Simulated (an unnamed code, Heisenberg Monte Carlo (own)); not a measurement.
# From J_ij to an ordering temperature, by hand: SrCo2As2

Task: from a short table of exchange couplings for SrCo2As2, derive the molecular field and what follows from it.

Calculated with the unnamed code; PBEsol; plane-wave spin-polarised DFT, collinear, PAW, exchange couplings from one run's states; PAW set soft_1.

In doubt: couplings from runs with rigid moments are approximate, which bears on exchange couplings and what follows from them.

## Step 1: Starting point

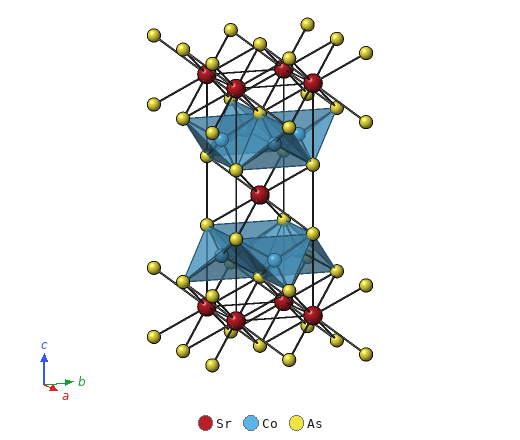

The starting structure, seen slightly off an axis (strontium red, cobalt blue, arsenic yellow). This picture shows the conventional cell, with its axes. Some periodic images of atoms are drawn too.

## Step 2: What the run gave

The input, input.yaml:

```yaml
crystal:
  lattice:
    - [-1.9907572976, 1.9907572976, 5.7243631815]
    - [1.9907572976, -1.9907572976, 5.7243631815]
    - [1.9907572976, 1.9907572976, -5.7243631815]
  atoms:
    - { symbol: Sr, position: [0.0, 0.0, 0.0] }
    - { symbol: Co, position: [0.75, 0.25, 0.5], spin: 0.5 }
    - { symbol: Co, position: [0.25, 0.75, 0.5], spin: 0.5 }
    - { symbol: As, position: [0.35135471, 0.35135471, 0.0] }
    - { symbol: As, position: [0.64864529, 0.64864529, 0.0] }
magnetization:
  spin_polarized: true
kpoints:
  mp_grid: { grid: [14, 14, 14] }
  band_path:
    path:
      - [0.0, 0.0, 0.0]
      - [0.0, 0.0, 0.5]
      - [0.25, 0.25, 0.25]
      - [0.0, 0.5, 0.0]
      - [0.0, 0.0, 0.0]
      - [0.5, 0.5, -0.5]
      - [0.280235857, 0.719764143, -0.280235857]
    npoints: 11
hamiltonian:
  xc: pbesol
  pseudopotentials: { kind: paw, paw: { folder: soft_1 }, xc_functional: pbe }
scf:
  occupations: { method: fermi_dirac, width: 0.1 }
  lower_state_search: "off"
output:
  write_bands: true
  eigenstates:
    nscf_kmesh: { grid: [14, 14, 14] }
    top_band: c74
    exchange_couplings: { magnetic: [{ species: Co }] }
checkpoint:
  read: ground.run
```

The run is started by

```sh
$ dft run input.yaml --threads 4 --pin off --max-ram 8192MiB --backend cpu --events-out ev --progress --plain --runs-dir out
```

Numbers of over 12 decimals in the logs are rounded to 6 here.

Output:

```text
[...]
k-point 0 ↑: bands = [... 33 lower, 11.4735, 11.7262, 11.7262, 11.8302, 13.3436, 14.5904, 14.5904, 15.1596, ... 4 higher]
  k-point 1 ↑: bands = [... 33 lower, 11.4245, 11.5254, 11.6590, 12.0090, 13.1773, 14.0265, 14.8908, 15.7067, ... 4 higher]
  k-point 2 ↑: bands = [... 33 lower, 11.3206, 11.3370, 11.4859, 12.1425, 12.8884, 13.4183, 15.4485, 15.5382, ... 4 higher]
  k-point 243 ↓: bands = [... 33 lower, 12.1882, 12.1882, 12.4638, 12.7408, 12.8752, 14.0389, 15.0187, 15.0187, ... 4 higher]
[key lines of the parts left out:]
SCF converged after 3 iterations
Magnetization: 1.0374 μB (37.5187 up, 36.4813 down)
Free energy (F): -23307.522500 eV
Fermi energy:    12.617531 eV
```

The job ended after 3.6 min (4 threads of Arm Neoverse V2, shared host; peak memory 2.8 GiB; 14 min of CPU time).

No rotation is typed; constrained moments failed or did not fit here, and the run fell back to rigid ones.

This run about the ferromagnetic state, at rigid moments, gave the couplings below. The convention is E = −Σ J_ij e_i·e_j over ordered pairs of unit vectors, so every pair counts twice and J > 0 favours parallel moments. The Co atoms that carry the moments see the same couplings, so one of them stands for all; s is +1 for neighbours whose moment is parallel in this state and −1 for opposed ones.

```tsv
distance (Å)	neighbours z	s	J (meV)
2.82	4	+1	3.79
3.98	4	+1	-0.329
5.63	4	+1	1.35
5.72	2	+1	-0.0426
6.30	8	+1	-0.00865
6.38	8	+1	0.0458
6.97	4	+1	-0.027
6.97	4	+1	0.0499
7.96	4	+1	0.0562
8.03	8	+1	0.0188
8.45	4	+1	0.189
```

Shells beyond 8.45 Å are left out: from this cut on the running sum stays, over the next shells, within 2.5 % of the sum out to 11.8 Å, so closeness to the program's value is partly built in; the exercise shows the formula.

## Step 3: Mean-field temperature

In mean field each spin sees h = 2 J₀ m along its own direction, with J₀ = Σ z s J (the 2 comes from counting each pair twice). For classical unit spins m = coth x − 1/x with x = h/k_BT, which is x/3 for small x, so order sets in at k_BT = 2 J₀/3.

| distance (Å) | z × s × J | term (meV) | running J₀ (meV) | 2 J₀/3k_B (K) |
| --- | --- | --- | --- | --- |
| 2.82 | 4 × (+1) × (3.79) | 15.2 | 15.2 | 117 |
| 3.98 | 4 × (+1) × (-0.329) | -1.32 | 13.8 | 107 |
| 5.63 | 4 × (+1) × (1.35) | 5.4 | 19.2 | 149 |
| 5.72 | 2 × (+1) × (-0.0426) | -0.0852 | 19.2 | 148 |
| 6.30 | 8 × (+1) × (-0.00865) | -0.0692 | 19.1 | 148 |
| 6.38 | 8 × (+1) × (0.0458) | 0.366 | 19.5 | 151 |
| 6.97 | 4 × (+1) × (-0.027) | -0.108 | 19.3 | 150 |
| 6.97 | 4 × (+1) × (0.0499) | 0.200 | 19.5 | 151 |
| 7.96 | 4 × (+1) × (0.0562) | 0.225 | 19.8 | 153 |
| 8.03 | 8 × (+1) × (0.0188) | 0.150 | 19.9 | 154 |
| 8.45 | 4 × (+1) × (0.189) | 0.756 | 20.7 | 160 |

With k_B = 0.08617 meV/K: T = 2 × 20.68 / (3 × 0.08617) = 160 K. The program, summing all shells, gives 157 K.

## Step 4: Energies of other orders

The energy of a collinear order is −Σ z s J a spin, with the signs s of that order. Summed by program over every pair out to 11.8 Å, against the free energies of self-consistent runs at a smearing of 0.1 eV (meV a magnetic atom, above «ferro ++»; q in fractions of the reciprocal vectors of the smallest cell):

| typed order | from the couplings | self-consistent | largest moment (μB) |
| --- | --- | --- | --- |
| antiferro q=(1/2,1/2,1/2) +−+− | 1.34 | 1.22 | 0.48 |
| antiferro q=(0,0,1/2) +−−+ | 13.3 | 11.1 | 0.35 |

## Step 5: Results

```yaml
j0_from_the_table: 20.7 meV
mean_field_temperature_by_hand: 160 K
mean_field_temperature_of_the_program: 157 K
```

In words: The table gives J₀ = 20.7 meV and a mean-field temperature of 160 K, 2.0 % from the program's value. Summed by distance, the neighbours at 2.82 Å support the order most, with 15.2 meV. The negative terms, 4 of 11, work against the order and lower J₀ by 1.58 meV together. The couplings miss the energies of the other orders by up to 20 %; leaving out the last 1 Å of pairs moves the sums by up to 0.136 meV. Fluctuations lower the estimate: 97.0 K by Tyablikov, 103 K by Monte Carlo (own code), smoothed heat-capacity peak and 109 K by its susceptibility peak, against 157 K in mean field.

What this leaves open: In sibling runs with other settings (strain; 6 of 6 at rigid moments) the mean-field temperature, where this order stays the lowest by its couplings, runs from 129 to 158 K. This exercise is set only for crystals whose listed pairs give the program's mean-field value within 4 %, so that agreement is no test of the method. Temperatures are for classical spins of fixed length. Couplings at rigid moments can miss size and sign. Moments collapsed or turned in other starts, so a Heisenberg model is a rough guide here. The cell is a computed entry of a database, at its computed volume; whether it is the phase that this substance takes at low temperature was not checked, so the results belong to this structure alone. The program's own search for lower states was off in the run that this rests on.

[Logs and program files are shortened in this print: banners, set-up blocks, solver, clock and traceback lines can be left out without a mark of their own.]

[Logs are printed without paths, hosts, clocks, repeated set-up lines and the standing remarks that a program may print on its own settings, such as how far it seeks lower states.]

[Hosts, paths, dates, database ids (printed as entryN), source tags and the programs' standing remarks are cut or masked in the printed files.]

[Where a cell is said to come from a database of computed structures, the database is the Materials Project.]
